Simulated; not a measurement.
# Cs₃Pb₂Cl₇: electron bands

A slab with the composition Cs₃Pb₂Cl₇, 11.1 Å thick, a = 5.519 Å in the plane. The plot shows bands calculated with the LDA functional and spin–orbit coupling (a plane-wave cutoff of 420 eV and 6 × 6 × 1 k-points). Zero is the top of the valence band.

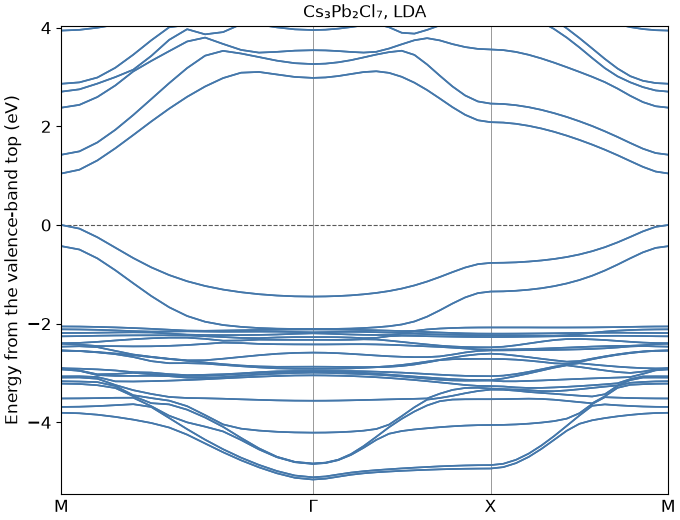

## Exercises

1. Where on the path is the highest filled state?
2. Where is the bottom of the conduction band?
3. Is the gap on this path direct, and how large is it?

## Answers

1. At M.
2. At M.
3. Direct, 1.04 eV.

Gaps from LDA tend to fall short of measured ones, often by a third or more.

The run (SCF, fields at the nuclei and bands, LDA, spin-orbit, Cs3Pb2Cl7, 12 atoms, k-mesh 6×6×1, cutoff 420 eV) took 19 min on 4 threads of Arm Neoverse V1, shared host.
